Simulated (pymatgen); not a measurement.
# Ba₄LiB₃N₆ seen with X-rays and with neutrons

Ba₄LiB₃N₆ (space group Im3̄m, No. 229), with a = 7.938 Å (computed by DFT). The two patterns below are simulations from the same structure, for Cu Kα₁ radiation (1.5406 Å) and neutrons of 1.225 Å (without magnetic scattering). The axis d doesn’t depend on the wavelength, so lines of the same planes stand at the same place.

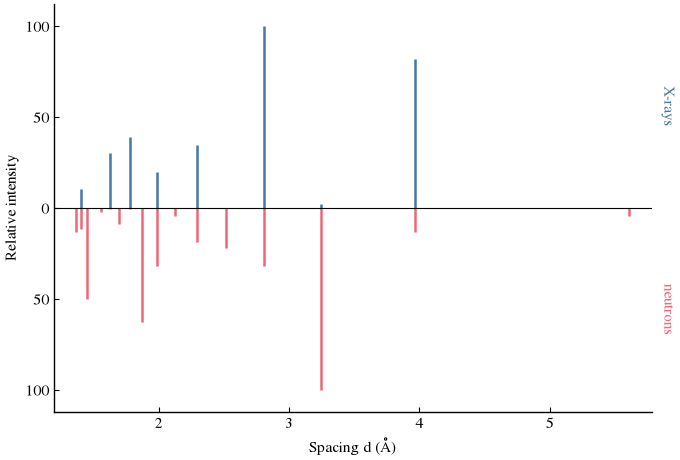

In the range that both cover, (220) (d = 2.807 Å) is the strongest line with X-rays and (211) (d = 3.241 Å) with neutrons. (211) goes from 2 % with X-rays to 100 % with neutrons. (200) goes from 82 % with X-rays to 13 % with neutrons. X-rays scatter from electrons, so Ba with 56 of them outweighs Li with 3, and the atoms' scattering falls off towards small d. Neutrons scatter from nuclei, without such a fall-off, and with scattering lengths that have nothing to do with the number of electrons: 5.1 fm for Ba, 9.4 fm for N, 5.3 fm for B and −1.9 fm for Li. The negative sign of Li means a phase opposite to that of the other nuclei. The X-ray pattern was computed with B factors of 0.8 to 1.4 Å², the neutron pattern with the atoms at rest. Both patterns are scaled to their strongest line in the range shown; lines under about 1 % are missing. The structure is taken as given: this run doesn't tell whether it is the form that the compound takes at room conditions.

Run times and hardware (pymatgen, Ba4LiB3N6), all on 1 thread of Arm Neoverse V2, shared host:

| run | wall time |
| --- | --- |
| X-ray powder pattern | 1.4 s |
| neutron powder pattern | 1.5 s |
